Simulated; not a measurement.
# The substitutional impurity Ge_Mg in MgF2 (P4_2/mnm) at charge +1

How does the lattice of MgF2 (P4_2/mnm) respond to Ge_Mg at charge +1, and which states lie at the filling edge? The model is a cell of 72 host atoms with 1 Mg taken out and 1 Ge put in.

Method: plane-wave PAW DFT, PBEsol; relaxation and single points of a defect supercell at fixed charge in a uniform background.

### Step 1. Starting point

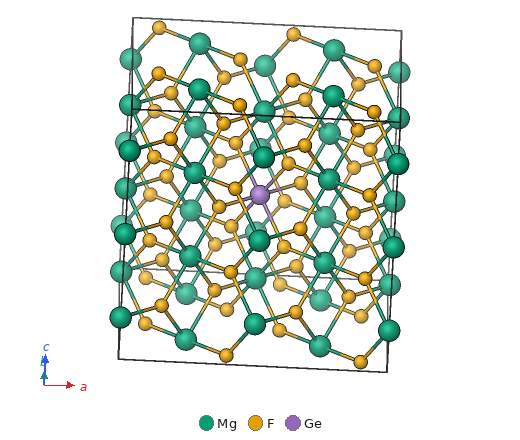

The starting structure, seen slightly off an axis (magnesium teal, fluorine orange, germanium purple). Some periodic images of atoms are drawn too.

The cell holds 72 atoms: 23 Mg, 48 F and 1 Ge. Its edges and angles: a = 9.279 Å, b = 9.279 Å, c = 9.191 Å, α = 90.0°, β = 90.0°, γ = 90.0°. It derives from MgF2 (space group P4_2/mnm). Nearest the centre at fractional (0.500, 0.500, 0.667): Ge68 at 0.00 Å, F15 at 1.99 Å, F71 at 1.99 Å, F28 at 2.00 Å, F54 at 2.00 Å, F34 at 2.00 Å, F48 at 2.00 Å, Mg62 at 3.06 Å. The cell carries charge +1.

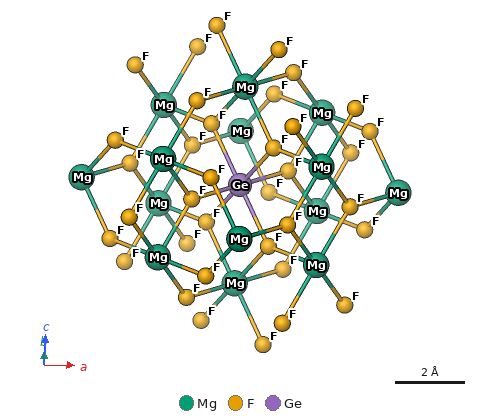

The atoms within 5 Å of the centre.

Coordinates:

```xyz
72
Lattice="9.2787 0.0000 0.0000 0.0000 9.2787 0.0000 0.0000 0.0000 9.1909" Properties=species:S:1:pos:R:3 pbc="T T T"
Mg    2.3197    2.3197    1.5318
Mg    0.0000    0.0000    0.0000
F     3.2315    3.2315    0.0000
F     3.7276    0.9118    1.5318
F     1.4079    1.4079    0.0000
F     0.9118    3.7276    1.5318
Mg    2.3197    2.3197    4.5955
Mg    0.0000    0.0000    3.0636
F     3.2315    3.2315    3.0636
F     3.7276    0.9118    4.5955
F     1.4079    1.4079    3.0636
F     0.9118    3.7276    4.5955
Mg    2.3197    2.3197    7.6591
Mg    0.0000    0.0000    6.1273
F     3.2315    3.2315    6.1273
F     3.7276    0.9118    7.6591
F     1.4079    1.4079    6.1273
F     0.9118    3.7276    7.6591
Mg    2.3197    6.9591    1.5318
Mg    0.0000    4.6394    0.0000
F     3.2315    7.8709    0.0000
F     3.7276    5.5512    1.5318
F     1.4079    6.0472    0.0000
F     0.9118    8.3669    1.5318
Mg    2.3197    6.9591    4.5955
Mg    0.0000    4.6394    3.0636
F     3.2315    7.8709    3.0636
F     3.7276    5.5512    4.5955
F     1.4079    6.0472    3.0636
F     0.9118    8.3669    4.5955
Mg    2.3197    6.9591    7.6591
Mg    0.0000    4.6394    6.1273
F     3.2315    7.8709    6.1273
F     3.7276    5.5512    7.6591
F     1.4079    6.0472    6.1273
F     0.9118    8.3669    7.6591
Mg    6.9591    2.3197    1.5318
Mg    4.6394    0.0000    0.0000
F     7.8709    3.2315    0.0000
F     8.3669    0.9118    1.5318
F     6.0472    1.4079    0.0000
F     5.5512    3.7276    1.5318
Mg    6.9591    2.3197    4.5955
Mg    4.6394    0.0000    3.0636
F     7.8709    3.2315    3.0636
F     8.3669    0.9118    4.5955
F     6.0472    1.4079    3.0636
F     5.5512    3.7276    4.5955
Mg    6.9591    2.3197    7.6591
Mg    4.6394    0.0000    6.1273
F     7.8709    3.2315    6.1273
F     8.3669    0.9118    7.6591
F     6.0472    1.4079    6.1273
F     5.5512    3.7276    7.6591
Mg    6.9591    6.9591    1.5318
Mg    4.6394    4.6394    0.0000
F     7.8709    7.8709    0.0000
F     8.3669    5.5512    1.5318
F     6.0472    6.0472    0.0000
F     5.5512    8.3669    1.5318
Mg    6.9591    6.9591    4.5955
Mg    4.6394    4.6394    3.0636
F     7.8709    7.8709    3.0636
F     8.3669    5.5512    4.5955
F     6.0472    6.0472    3.0636
F     5.5512    8.3669    4.5955
Mg    6.9591    6.9591    7.6591
Ge    4.6394    4.6394    6.1273
F     7.8709    7.8709    6.1273
F     8.3669    5.5512    7.6591
F     6.0472    6.0472    6.1273
F     5.5512    8.3669    7.6591
```

Screening for the image-charge correction: ε∞ = (2.03, 2.03, 2.06), ε0 = (5.73, 5.73, 4.84), from a response run on this crystal (DFPT, PBEsol) at that run's own cell.

The cell's shortest repeat is 9.2 Å.

The run is spin-polarised, with the moment locked to 1 μB.

### Step 2. Geometry, PBEsol

Random displacements of about 0.05 Å break the site symmetry at the start, so that the relaxation can reach a distorted minimum if there is one. Forces are taken at one point at (¼, ¼, ¼). The cell holds 1 electron fewer than the neutral one, with a uniform background that keeps it neutral on the whole. The electron count is odd, so at least one spin is unpaired; this run locks the moment at 1 μB.

qp1_M1.relax/input.yaml

```yaml
crystal:
  lattice:
    - [4.63936861, 0.0, 0.0]
    - [0.0, 4.63936861, 0.0]
    - [0.0, 0.0, 3.06364118]
  atoms:
    - { symbol: Mg, position: [0.5, 0.5, 0.5] }
    - { symbol: Mg, position: [0.0, 0.0, 0.0] }
    - { symbol: F, position: [0.69653738, 0.69653738, 0.0] }
    - { symbol: F, position: [0.80346262, 0.19653738, 0.5] }
    - { symbol: F, position: [0.30346262, 0.30346262, 0.0] }
    - { symbol: F, position: [0.19653738, 0.80346262, 0.5] }
  supercell: [2, 2, 3]
  defects: [{ substitution: { at: 67, symbol: Ge } }]
total_charge: 1
basis:
  ecutwfc: 420
  xc_grid: 2
hamiltonian:
  xc: pbesol
  pseudopotentials: { kind: paw, paw: { folder: soft_1 }, xc_functional: pbe }
kpoints:
  mp_grid: { grid: [1, 1, 1], shift: [0.25, 0.25, 0.25] }
magnetization:
  spin_polarized: true
  initial_magnetization: 1
  spin_locking: { lock_magnetization: hard }
scf:
  occupations: { method: fixed }
  max_iter: 60
output:
  forces: true
  charged_corrections: { epsilon: [2.03, 2.03, 2.06], static_epsilon: [5.73, 5.73, 4.84] }
relax:
  f_tol: 0.02
  max_steps: 80
  random_displacement: { amplitude: 0.05, seed: 6194 }
checkpoint:
  write: "../qp1_M1.relax.run"
  compress: false
  write_wavefunctions: true
  write_every: 100000
```

Command:

```sh
> dft run input.yaml --threads 4 --pin off --max-ram 15073MiB --backend cpu --events-out ev --progress --plain --runs-dir out
```

Numbers of over 12 decimals in the logs are rounded to 6 here.

The program printed:

```text
[... repeated set-up lines and file paths are left out, and long positions are rounded to six places ...]
Engine: dft, aarch64-unknown-linux-gnu
Pseudopotentials: kind: paw
Pseudopotential: Mg, paw, valence charge 10, recommended cutoff 420 eV (normal), soft_1/Mg.paw
Pseudopotential: F, paw, valence charge 7, recommended cutoff 420 eV (normal), soft_1/F.paw
Pseudopotential: Ge, paw, valence charge 14, recommended cutoff 420 eV (normal), soft_1/Ge.paw
Functional definition: PBEsol
  exchange = pbesol_x
  correlation = pbesol_c
Crystal: 72 atoms, lattice volume = 791.292 Å³
Basis set: ecut = 420 eV, 15483 PW (Γ), exchange–correlation on 128×128×128 points (8 copies of the dense FFT grid, shifted against one another)
Bands: 362, of which v1, the nominal top of the filled ones, is band 290 counted from 1 (289 counted from 0)
Symmetry: 1 space group operations
k-points: 1
Non-local potential: Mg, projectors of the file, l = 0: 3, l = 1: 2, l = 2: 1
Non-local potential: F, projectors of the file, l = 0: 2, l = 1: 2, l = 2: 1
Non-local potential: Ge, projectors of the file, l = 0: 2, l = 1: 2, l = 2: 3, l = 3: 1
PAW form: soft (Blöchl's): semilocal exchange-correlation on the pseudo side does not see the compensation charge
PAW frozen core: Mg, regenerated for the run's functional, and the local potential with it (the file was generated under x = pbe(κ = 0.804, μ = 0.219515), c = pbe(β = 0.066725))
PAW frozen core: F, regenerated for the run's functional, and the local potential with it (the file was generated under x = pbe(κ = 0.804, μ = 0.219515), c = pbe(β = 0.066725))
PAW frozen core: Ge, regenerated for the run's functional, and the local potential with it (the file was generated under x = pbe(κ = 0.804, μ = 0.219515), c = pbe(β = 0.066725))
PAW one-centre angular grid: Mg, 110 points (default); XC on 64 Gauss nodes
PAW one-centre angular grid: F, 110 points (default); XC on 64 Gauss nodes
PAW one-centre angular grid: Ge, 590 points (default); XC on 64 Gauss nodes
Initial density: superposition of atomic densities (chi_scale 0.1, normalization cell, long waves kept (reshape's long-wave potential 0.08 eV rms))
Starting moments: Σ|m| = 1 μB on 72 of 72 sites
Initial wavefunctions: pseudopotential atomic-orbital guess
Functional: x = pbesol(κ = 0.804, μ = 0.123457), c = pbesol(β = 0.046)
SCF iter   1: F=—  HF=-86798.432770 eV  |F-HF|=—  |Δ(HF+E_count)|=         —  Δρ=6.07e-2 (↑5.76e-2 ↓6.07e-2)  dr2=7.47e1  dr2_m=2.24e-1  M=1.000 μB ∫|m|=1.108 μB  β_m=0.30  ethr=3.10e-3  ⟨swp⟩=5.0  Hψ=2148  notcnv=0  defer=140
preconditioner: auto → Resta (q_TF=auto, 2.590 Å⁻¹)  ε∞=3.0  [insulator: Δε(μ)=2.724 eV  Ē_g=18.320 eV  n_scr=250 (ndim 8)  ℏωp=25.9 eV  f_vac=0.004  ε∞_Penn≈3.0]
spin=Collinear: Resta preconditioning applied to the charge; magnetization (m = ρ↑ − ρ↓) channel mixes plain (no charge-response kernel on spin).
SCF iter   2: F=—  HF=-86781.036675 eV  |F-HF|=—  |Δ(HF+E_count)|=    1.74e1  Δρ=3.66e-2 (↑3.43e-2 ↓3.66e-2)  dr2=3.07e1  dr2_m=1.31e-1  M=1.000 μB ∫|m|=1.124 μB  β_m=0.51  ethr=3.10e-3  ⟨swp⟩=2.5  Hψ=1320  notcnv=0  defer=133
SCF iter   3: F=—  HF=-86771.992295 eV  |F-HF|=—  |Δ(HF+E_count)|=    9.04e0  Δρ=1.02e-2 (↑9.53e-3 ↓1.02e-2)  dr2=3.64e0  dr2_m=1.31e-2  M=1.000 μB ∫|m|=1.139 μB  β_m=0.61  ethr=3.10e-3  ⟨swp⟩=3.0  Hψ=1581  notcnv=0  defer=134
SCF iter   4: F=—  HF=-86771.107449 eV  |F-HF|=—  |Δ(HF+E_count)|=   8.85e-1  Δρ=2.70e-3 (↑2.70e-3 ↓2.61e-3)  dr2=2.30e-1  dr2_m=2.27e-4  M=1.000 μB ∫|m|=1.144 μB  β_m=0.70  ethr=6.29e-4  ⟨swp⟩=2.5  Hψ=1174  notcnv=0  defer=140
SCF iter   5: F=—  HF=-86771.111924 eV  |F-HF|=—  |Δ(HF+E_count)|=   4.47e-3  Δρ=1.17e-3 (↑1.12e-3 ↓1.17e-3)  dr2=2.85e-2  dr2_m=8.47e-5  M=1.000 μB ∫|m|=1.142 μB  β_m=0.73  ethr=3.97e-5  ⟨swp⟩=3.0  Hψ=1177  notcnv=0  defer=141
SCF iter   6: F=—  HF=-86771.118836 eV  |F-HF|=—  |Δ(HF+E_count)|=   6.91e-3  Δρ=5.33e-4 (↑5.16e-4 ↓5.33e-4)  dr2=5.31e-3  dr2_m=6.27e-6  M=1.000 μB ∫|m|=1.143 μB  β_m=0.73  ethr=4.92e-6  ⟨swp⟩=2.5  Hψ=993  notcnv=0  defer=141
SCF iter   7: F=—  HF=-86771.122866 eV  |F-HF|=—  |Δ(HF+E_count)|=   4.03e-3  Δρ=9.43e-5 (↑9.43e-5 ↓9.33e-5)  dr2=1.98e-4  dr2_m=6.68e-7  M=1.000 μB ∫|m|=1.142 μB  β_m=0.86  ethr=9.17e-7  ⟨swp⟩=2.0  Hψ=1123  notcnv=0  defer=141
SCF iter   8: F=—  HF=-86771.123180 eV  |F-HF|=—  |Δ(HF+E_count)|=   3.14e-4  Δρ=7.44e-5 (↑6.60e-5 ↓7.44e-5)  dr2=8.99e-5  dr2_m=3.56e-7  M=1.000 μB ∫|m|=1.142 μB  β_m=0.73  ethr=3.42e-8  ⟨swp⟩=2.0  Hψ=1128  notcnv=0  defer=141
SCF iter   9: F=-86771.123172 eV  HF=-86771.123171 eV  |F-HF|=1.57e-6  |Δ(HF+E_count)|=   9.27e-6  Δρ=1.15e-5 (↑1.01e-5 ↓1.15e-5)  dr2=2.62e-6  dr2_m=2.10e-8  M=1.000 μB ∫|m|=1.142 μB  ethr=1.73e-9  ⟨swp⟩=3.0  Hψ=2285  notcnv=0
SCF 1 converged in 9 iterations: F = -86771.123172 eV  dr2 = 2.62e-6
  greatest PAW one-centre occupation: 1.000 electrons in one spin orbital (limit 2), on the Mg atom at site 12 (counted from 0), in its partial waves of l = 0
relax step   1: F+E_penalty+E_count = -86771.12317212 eV  Δ(F+E_penalty+E_count) = +0.000e0 eV  max|allowed force component| = 1.043e0 eV/Å  Δτ_max = 0.0000 Å  (9 SCF iters, dr2 threshold 1.00e-5 eV, accepted)
[... the SCF cycles and remarks between the steps are left out from here to the last step ...]
relax step   2: F+E_penalty+E_count = -86771.70343651 eV  Δ(F+E_penalty+E_count) = -5.803e-1 eV  max|allowed force component| = 7.284e-1 eV/Å  Δτ_max = 0.0431 Å  (5 SCF iters, dr2 threshold 6.80e-5 eV, accepted)
relax step   3: F+E_penalty+E_count = -86772.16694267 eV  Δ(F+E_penalty+E_count) = -4.635e-1 eV  max|allowed force component| = 6.290e-2 eV/Å  Δτ_max = 0.0660 Å  (6 SCF iters, dr2 threshold 3.32e-5 eV, accepted)
SCF iter   1: F=—  HF=-86772.167841 eV  |F-HF|=—  |Δ(HF+E_count)|=         —  Δρ=5.10e-4 (↑4.42e-4 ↓5.10e-4)  dr2=2.68e-3  dr2_m=7.93e-5  M=1.000 μB ∫|m|=1.140 μB  β_m=0.30  ethr=8.65e-6  ⟨swp⟩=5.0  Hψ=1446  notcnv=0  defer=141
SCF iter   2: F=—  HF=-86772.167609 eV  |F-HF|=—  |Δ(HF+E_count)|=   2.32e-4  Δρ=3.61e-4 (↑3.14e-4 ↓3.61e-4)  dr2=1.37e-3  dr2_m=4.01e-5  M=1.000 μB ∫|m|=1.140 μB  β_m=0.65  ethr=4.63e-7  ⟨swp⟩=1.0  Hψ=774  notcnv=0  defer=141
SCF iter   3: F=—  HF=-86772.167452 eV  |F-HF|=—  |Δ(HF+E_count)|=   1.57e-4  Δρ=4.06e-5 (↑3.66e-5 ↓4.06e-5)  dr2=2.68e-5  dr2_m=1.46e-7  M=1.000 μB ∫|m|=1.141 μB  β_m=0.61  ethr=2.37e-7  ⟨swp⟩=2.0  Hψ=1051  notcnv=0  defer=141
SCF iter   4: F=—  HF=-86772.169289 eV  |F-HF|=—  |Δ(HF+E_count)|=   1.84e-3  Δρ=1.45e-5 (↑1.43e-5 ↓1.45e-5)  dr2=3.08e-6  dr2_m=2.23e-8  M=1.000 μB ∫|m|=1.141 μB  β_m=0.74  ethr=4.62e-9  ⟨swp⟩=2.0  Hψ=1085  notcnv=0  defer=134
SCF iter   5: F=—  HF=-86772.169290 eV  |F-HF|=—  |Δ(HF+E_count)|=   1.36e-6  Δρ=5.31e-6 (↑5.13e-6 ↓5.31e-6)  dr2=5.79e-7  dr2_m=3.08e-9  M=1.000 μB ∫|m|=1.141 μB  β_m=0.71  ethr=5.32e-10  ⟨swp⟩=2.0  Hψ=1069  notcnv=0  defer=134
SCF iter   6: F=-86772.169290 eV  HF=-86772.169290 eV  |F-HF|=2.98e-8  |Δ(HF+E_count)|=   1.66e-8  Δρ=1.81e-6 (↑1.60e-6 ↓1.81e-6)  dr2=7.13e-8  dr2_m=2.39e-10  M=1.000 μB ∫|m|=1.141 μB  ethr=1.73e-11  ⟨swp⟩=3.0  Hψ=2353  notcnv=0
SCF 4 converged in 6 iterations: F = -86772.169290 eV  dr2 = 7.13e-8
relax step   4: F+E_penalty+E_count = -86772.16929038 eV  Δ(F+E_penalty+E_count) = -2.348e-3 eV  max|allowed force component| = 8.749e-3 eV/Å  Δτ_max = 0.0085 Å  (6 SCF iters, accepted)
NSCF: frozen V_eff on 1 k-points
the band table was solved once a step of the walk had ended and its energy, with any forces and stress, was formed, with the checks that follow a solve (2981 applications of the Hamiltonian). They found nothing against the state; [...]
SCF converged after 6 iterations
Stability checked in part: among states of this total moment the steps that led to this state did not find it unstable. No probe was made; neither looks for a lower state of another moment (fixed_total_moment; see scf.lower_state_search)
Magnetization: 1.0000 μB (290.0000 up, 289.0000 down)
Absolute magnetization: 1.0456 μB (∫|ρ↑−ρ↓|, with the PAW one-centre terms)
Spin contamination: 0.0005 ħ² per cell (⟨S²⟩ above its minimum at these occupations)
Per-site moments (μB) at R_I (Å): [(1.8982327492392165e-5, 0.820251), (4.648940696726952e-6, 0.817617), (0.000401271, 0.817287), [... 69 left out ...]
Free energy (F): -86772.169290 eV
Harris-Foulkes:  -86772.169290 eV  (|F-HF|=2.98e-8)
Internal energy: -86772.169290 eV  (E = F + TS)
E sigma→0 (E₀):  -86772.169290 eV
Fermi energy:    5.399843 (↑ 5.399843, ↓ 2.270256) eV
--- Per-component energies (eV) ---
  E_band       = -9692.277899
  E_kinetic    = 11255.978847
  E_local      = -66745.836486  (includes V_loc(G=0)·N_el)
  E_nonlocal   = 8911.048479
  E_hartree    = 23614.342104
  E_xc         = -4342.323576
  E_vxc        = -5581.833886  (∫ρ·V_xc dr)
  E_paw        = -18156.110262  (= ΣΔE_a)
  E_vpaw       = -4760.356600  (= ΣTr[D̂ρ^β])
  E_aug_tail   = 0.030704  (compensation charges beyond the density's cutoff)
  E_ewald      = -41313.608120
  E_core_change = 4.309019  (= ΣΔE_core)
  E_smearing   = -0.000000  (= −TS)
  E_closure    = 0.000000  (closes the sum)
  E_deformation_potential = 12.929532  (in the stress; not in F)
  Σ components = -86772.169290   (vs F -86772.169290, Δ=0.00e0)
--- Forces (eV/Å), atoms counted from 1 ---
  atom   1  Mg     0.00058322     0.00091465    -0.00042645
  atom   2  Mg    -0.00003410    -0.00063655     0.00083205
  [... 12 atoms left out ...]
  atom  15  F     -0.00060775    -0.00063967     0.00037518
  [... 12 atoms left out ...]
  atom  28  F     -0.00385168     0.00449183    -0.00032962
  [... 5 atoms left out ...]
  atom  34  F     -0.00452482     0.00426568     0.00062310
  atom  35  F      0.00186887    -0.00081384     0.00021521
  [... 12 atoms left out ...]
  atom  48  F      0.00378663    -0.00423394     0.00097902
  [... 5 atoms left out ...]
  atom  54  F      0.00406820    -0.00427747    -0.00122890
  [... 1 atom left out ...]
  atom  56  Mg    -0.00024382    -0.00031271    -0.00850592
  [... 5 atoms left out ...]
  atom  62  Mg     0.00027555    -0.00003037     0.00874805
  [... 5 atoms left out ...]
  atom  68  Ge    -0.00062834     0.00007461    -0.00015854
  [... 2 atoms left out ...]
  atom  71  F      0.00130575     0.00135711    -0.00004977
  [... 1 atom left out ...]
  max |Σ_I F_I| component: 9.25e-5 eV/Å
--- Charged-cell corrections in eV (Makov–Payne, q = +1.000 e, ε = [5.730, 5.730, 4.840]) ---
  F (periodic)     = -86772.169290  (uncorrected; the corrections below are reported, never added to it)
  E_corr1          = +0.406973  (monopole, q²α_M/2ε̄L, of the cell on which ε is isotropic)
  F Makov-Payne    = -86771.762318  (F + E_corr1; no measured alignment; for a localised charge, not one spread in a band: unchecked)
  no potential alignment in this run, which stands beside a crystal: run the host's input off dft write-host-input, and read the two finished runs by dft place-levels (neither reads a slab, a wire or a sheet, whose cell leaves a vacuum)
--- Band table (eV) ---
  k-point 0 ↑: bands = ["-68.3464", "-68.3446", "-68.1266", "-68.1266", [... 354 left out ...] "17.8520", "17.8945", "17.9095", "17.9918"]
  k-point 0 ↓: bands = ["-68.3462", "-68.3444", "-68.1262", "-68.1261", [... 354 left out ...] "17.8633", "17.9047", "17.9141", "18.0017"]
--- Relaxed structure (4 steps of the walk, 4 accepted, 0 SCFs on fresh bases) ---
  F+E_penalty+E_count = -86772.16929038 eV   max|allowed force component| = 8.749e-3 eV/Å
  atoms:
    - { symbol: Mg, position: [0.250296, 0.250590, 0.166985] }
    - { symbol: Mg, position: [-0.000288, 2.0706908912262275e-5, 0.002092] }
    [... 12 atoms left out ...]
    - { symbol: F, position: [0.348443, 0.348722, 0.666968] }
    [... 12 atoms left out ...]
    - { symbol: F, position: [0.401674, 0.598026, 0.500090] }
    [... 5 atoms left out ...]
    - { symbol: F, position: [0.401696, 0.598036, 0.833878] }
    - { symbol: F, position: [0.153410, 0.651035, 0.666982] }
    [... 12 atoms left out ...]
    - { symbol: F, position: [0.597788, 0.402001, 0.499953] }
    [... 5 atoms left out ...]
    - { symbol: F, position: [0.597779, 0.401991, 0.834020] }
    [... 1 atom left out ...]
    - { symbol: Mg, position: [0.499702, 0.500033, 0.006251] }
    [... 5 atoms left out ...]
    - { symbol: Mg, position: [0.499695, 0.500033, 0.327719] }
    [... 5 atoms left out ...]
    - { symbol: Ge, position: [0.499749, 0.499975, 0.666985] }
    [... 2 atoms left out ...]
    - { symbol: F, position: [0.650960, 0.651286, 0.666997] }
    [... 1 atom left out ...]
```

Wall time 2 min (4 threads of Arm Neoverse V1, shared host); peak memory 3.2 GiB.

Step by step:

```
step  energy less that of the first step (eV)  largest force component (eV/Å)
   1                                   0.0000                          1.0428
   2                                  -0.5803                          0.7284
   3                                  -1.0438                          0.0629
   4                                  -1.0461                          0.0087
```

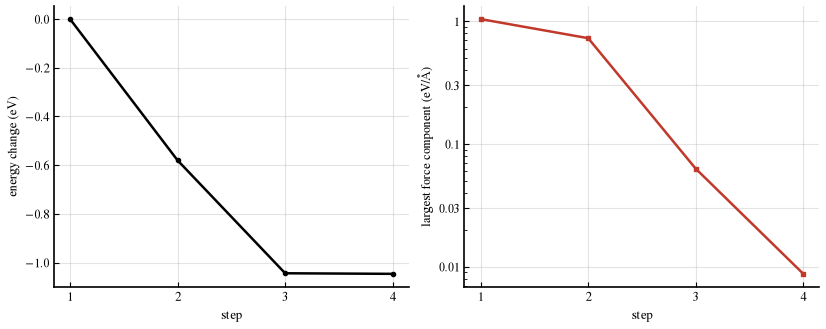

Energy and largest force along the relaxation.

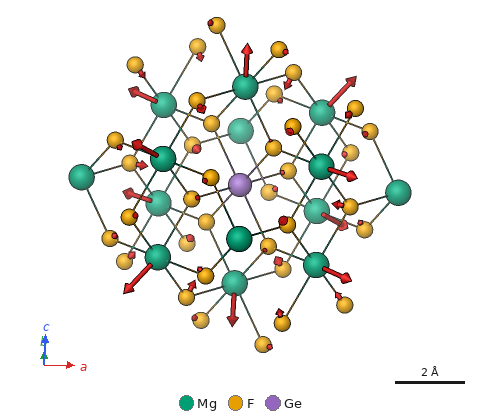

Displacements in the relaxation from the typed sites near the centre, exaggerated, the mean shift taken out; the longest in the cell stands for 0.07 Å.

The atoms that moved most (Å, from the sites as typed, ahead of the random displacement, the mean shift of all atoms taken out):

```
atom      dx      dy      dz  length
 Mg7  -0.040  -0.040  -0.035   0.067
Mg67   0.040   0.040   0.035   0.067
Mg13  -0.040  -0.040   0.035   0.067
Mg61   0.040   0.040  -0.035   0.066
Mg25  -0.043   0.043  -0.003   0.061
Mg49   0.043  -0.043   0.003   0.061
Mg31  -0.043   0.043   0.003   0.061
Mg43   0.043  -0.043  -0.003   0.061
```

The largest force component ends at 0.0087 eV/Å, within the tolerance of 0.02 eV/Å. The energy fell by 1.05 eV, counted from the randomly displaced start.

Neighbours of Ge68 at the end:

```
atom  distance (Å)
 F71         1.985
 F15         1.985
 F34         2.002
 F28         2.002
 F48         2.003
 F54         2.003
Mg56         3.118
Mg62         3.118
```

(Part 1 of 2 ends here.)

[Logs are printed without paths, hosts, clocks, repeated set-up lines and the standing remarks that a program may print on its own settings, such as how far it seeks lower states.]

[Hosts, paths, dates, database ids (printed as entryN), source tags and the programs' standing remarks are cut or masked in the printed files.]

[A defect's name tells the site on which it was built; relaxed atoms can leave that site.]

[For some hosts the program warned that the k-mesh of the response run may be too coarse for force constants and the static dielectric constant; such warnings are not shown here.]
